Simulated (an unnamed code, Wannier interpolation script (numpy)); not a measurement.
# Strain and the Hall conductivities of MnO, part 2 of 2

Aim: follow the Hall conductivities of MnO as the cell is strained.

unnamed code; PBE, plane waves, spinors with spin–orbit coupling; Wannier interpolation.

So far. Step 5 (The state with spin–orbit coupling, the unnamed code): The run ends ferromagnetic, in the typed pattern. Step 6 (Wannier functions): The run wrote the overlaps, projections and energies for the next step.

**7. Berry-phase sums**

Level of this step: Wannier interpolation of PBE plane-wave DFT on spinors with spin-orbit coupling, norm-conserving fully relativistic potentials; rigid bands, intrinsic parts; majority spin along the axis (Wannier interpolation script (numpy)).

The script again builds its own model from the overlaps and sums it.

Input file berry.in:

```
seed = w
model = projections
fermi_energy = 12.85181
temperature = 300
threads = 2
electrons = 13
moments = 0.000 0.000 4.169  0.000 0.000 0.653
meshes = 25 25 25  55 55 55  80 80 80
reduce_mesh = true
outer_window = -7.24 24.57
frozen_window = -7.24 14.37
subspace_iterations = 15
spread_steps = 150
start = atomic
broadening = 0.1
plane = -0.5 -0.0 -0.5  1 0 0  0 0 1
plane_points = 61
node_window = 0.2
node_mesh = 14
tight_binding_limit = true
bands_file = bands.tsv
path = 0 0 0  0.5 0 0.5  0.625 0.25 0.625  0.375 0.375 0.75  0 0 0  0.5 0.5 0.5
check_window = 1.5
```

The run is started by

```bash
> python berry.py berry.in
```

Numbers of over 12 decimals in the logs are rounded to 6 here.

Output:

```text
Wannier interpolation of Berry-phase quantities

 bands 33, functions 20, k-points 125 (5 5 5), neighbours 8
 states in the outer window: 20 to 24; frozen: 13 to 18
 subspace: Omega_I = 14.0054 A^2 after 15 iterations; least singular value of the projections 4.21e-01; spread descent 15 steps; share on the trial orbitals 0.9949
 total spread 16.2567 A^2
   n      centre (A)                     spread (A^2)
   1    0.0000    0.0000    0.0000     2.1047
   2    0.0000    0.0000    0.0000     2.5365
   3    0.0000    0.0000    0.0000     0.5046
   4    0.0000    0.0000    0.0000     0.5452
   5    0.0000    0.0000    0.0000     0.5732
   6    0.0000    0.0000    0.0000     0.7336
[...]
sums are averaged over 16 operations of the point group (8 with time reversal)
 Fermi level of the model for 13 electrons at 300 K: 12.8264 eV (-25 meV from the typed one)

 bands on the path within 1.5 eV of the Fermi level: miss against the run's own, r.m.s. 37.3 meV, largest 193 meV (348 levels)
 model ready after 10 s

 anomalous Hall conductivity at the Fermi level (S/cm)
   mesh            T = 0: yz          zx          xy    |  T: yz          zx          xy       seconds   points summed
   25   25   25          0.0         0.0         5.5  |         0.0         0.0        18.1      10.6     15625
   55   55   55          0.0         0.0       498.8  |         0.0         0.0      -132.9      10.8     15750
   80   80   80          0.0         0.0        10.1  |         0.0         0.0       -65.4      30.0     43625
 mesh 25 25 25: spin Hall z:xy x:yz y:zx      -6.4      -3.4      -3.4; orbital    -314.7    -317.8    -316.9; Nernst   0.000   0.000  -0.015
 mesh 55 55 55: spin Hall z:xy x:yz y:zx      -4.8      -3.5      -3.4; orbital    -325.1    -327.0    -326.1; Nernst   0.000   0.000  -0.597
 mesh 80 80 80: spin Hall z:xy x:yz y:zx      -4.9      -3.4      -3.4; orbital    -320.8    -321.0    -321.5; Nernst   0.000   0.000  -0.359
 without the off-diagonal position elements, mesh 55 55 55, at T:         0.0         0.0      -132.2
 largest part removed by the averaging on the shifted mesh 25 25 25 (noise of model and mesh): ahc 12, shc 1, ohc 28

 at the Fermi level, T = 300 K: states below 13.000, density of states 0.919 /eV a cell
 anomalous Nernst conductivity yz zx xy (A/(m K)):     0.000     0.000    -0.359
 plasma energies xx yy zz (eV):    2.729    2.729    2.723
 spin moment of the model (muB):    0.000    0.000    4.886
 orbital moment about the atoms (muB):   0.0000   0.0000   0.0043
 spin Hall conductivity ((hbar/e) S/cm); rows current, columns field
   x         0.0        0.0        0.0
             0.0        0.0       -3.4
             0.0        3.4        0.0
   y         0.0        0.0        3.4
             0.0        0.0        0.0
            -3.4        0.0        0.0
   z         0.0       -4.9        0.0
             4.9        0.0        0.0
             0.0        0.0        0.0
 orbital (atom-centred) Hall conductivity ((hbar/e) S/cm); rows current, columns field
   x         0.0        0.0        0.0
             0.0        0.0     -321.0
             0.0      321.5        0.0
   y         0.0        0.0      321.0
             0.0        0.0        0.0
          -321.5        0.0        0.0
   z         0.0     -320.8        0.0
           320.8        0.0        0.0
             0.0        0.0        0.0
[...]
curvature map on 61 x 61 points: largest |Omega| x y z (A^2)      141.7      143.1      142.3

 touching points of neighbouring bands within 0.2 eV: 0 found (1 s; the search isn't exhaustive)
    k (fractional)              lower band  E-EF (eV)  Chern number

 done after 74 s
```

Elapsed: 74 s, on 2 threads of Arm Neoverse N1, shared host; peak memory 0.22 GiB.

Counting electrons on the dense mesh moves the Fermi energy by -25 meV from the typed one; the mesh and smearing of the self-consistent run and the miss of the model all enter. All sums of the script use the moved value.

The model follows the run's bands within 1.5 eV of the Fermi energy to 37 meV r.m.s. and 193 meV at worst, inside the 50 and 400 meV that were set as limits.

On the meshes from coarse to fine the Hall conductivity along the spin axis at 300 K reads 18, -133 and -65 S/cm. The last step changes it by about 103 %, so the sum is not converged.

On the meshes from coarse to fine the spin Hall component z:xy at 300 K reads -6, -5 and -5 (hbar/e) S/cm. The value is small.

**8. The other members**

The remaining members follow the same steps, on meshes that follow the cell. Their meshes and the values on the three meshes of the zone sum are listed; a run whose values don't stand shows the reason.

```csv
run,SCF mesh,Wannier mesh,finest sum,net moment (μB),"Hall value where the run is magnetic, else spin Hall, on the three meshes"
axial strain +0.020,8×8×8,5×5×5,80×80×80,4.85,"9, 5, 7"
volume strain -0.060,8×8×8,5×5×5,85×85×85,4.68,"15, -197, -48"
axial strain +0.080,8×8×8,5×5×5,80×80×80,4.71,"-5, -5, -5"
```

**9. Side by side**

```csv
run,Hall conductivity along the spin axis (S/cm),spin Hall conductivity ((hbar/e) S/cm),"miss along the path near the Fermi energy, r.m.s. (eV)",core-minutes
unstrained,-86,-6,0.0237,5.9
volume strain +0.030,-65,-5,0.0373,5.9
axial strain +0.020,7,-7,0.0226,6.9
volume strain -0.060,-48,-12,0.0234,5.8
axial strain +0.080,-5,-3,0.0349,9.3
```

The runs together. The anomalous Hall conductivity by shift of the Fermi energy, zero at the neutral filling:

```csv
shift of the Fermi energy (eV),unstrained (S/cm),volume strain +0.030 (S/cm),axial strain +0.020 (S/cm),volume strain -0.060 (S/cm),axial strain +0.080 (S/cm)
-1.5,-118,-93.4,-41.3,-73.7,-62.4
-1.0,-98.5,-103,33.2,-62,98.9
-0.5,-117,-132,38.3,-96.5,6.9
0.0,-85.6,-65.4,7.10,-48.3,-5.10
0.5,-6.5,-5.4,-6.8,-10.9,-4.6
1.0,-37.7,-83.2,-97.2,-68.4,-76.7
1.5,-118,-126,-68.7,-27.5,-102
```

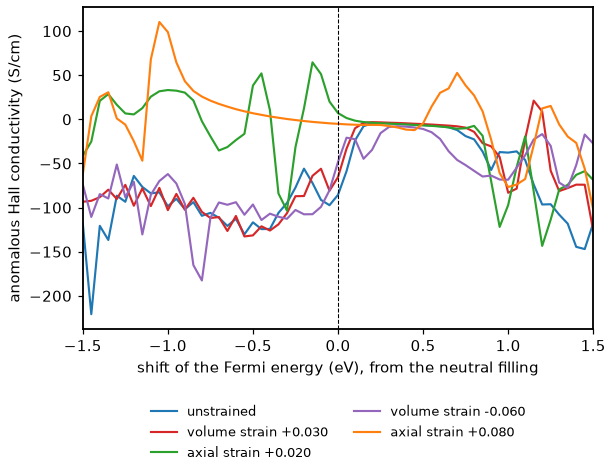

Anomalous Hall conductivity, plotted against shift of the Fermi energy.

**10. Results**

```
Hall conductivity along the spin axis, unstrained           : -86 S/cm, in doubt
Hall conductivity along the spin axis, volume strain +0.030 : -65 S/cm, in doubt
Hall conductivity along the spin axis, axial strain +0.020  : 7 S/cm
Hall conductivity along the spin axis, volume strain -0.060 : -48 S/cm, in doubt
Hall conductivity along the spin axis, axial strain +0.080  : -5 S/cm
```

**Reading.** The Hall conductivity along the spin axis spans -86 to 7, but some of these values are in doubt, so no trend is shown. Atoms moved with the cell and were not relaxed. In doubt for unstrained: the Hall value (not converged in the mesh). In doubt for volume strain +0.030: the Hall value (not converged in the mesh). In doubt for volume strain -0.060: the Hall value (not converged in the mesh). The net moments of the self-consistent runs, an atom, are 2.42 μB (unstrained), 2.44 μB (volume strain +0.030), 2.42 μB (axial strain +0.020), 2.34 μB (volume strain -0.060) and 2.36 μB (axial strain +0.080). The last mesh step of the sums reaches 148 S/cm, and differences under that aren't resolved. Some of the Wannier steps also ran the program's own minimisation, which adds to their cost and isn't used in the sums. Axial strain changes the main axis by the stated share at fixed volume. Only the intrinsic part is computed; wherever there are carriers, scattering adds side-jump and skew parts of either sign. The typed magnetic state was kept; it was not shown to be the lowest, and a real sample may order otherwise. Without a Hubbard U, semilocal functionals describe the d shells of such compounds poorly.

[Logs and program files are shortened in this print: banners, set-up blocks, solver, clock and traceback lines can be left out without a mark of their own.]

[Logs are printed without paths, hosts, clocks, repeated set-up lines and the standing remarks that a program may print on its own settings, such as how far it seeks lower states.]

[Hosts, paths, dates, database ids (printed as entryN), source tags and the programs' standing remarks are cut or masked in the printed files.]

[Where a cell is said to come from a database of computed structures, the database is the Materials Project.]

[Lattice constants of own cells that a recipe calls measured were typed without a cited source.]
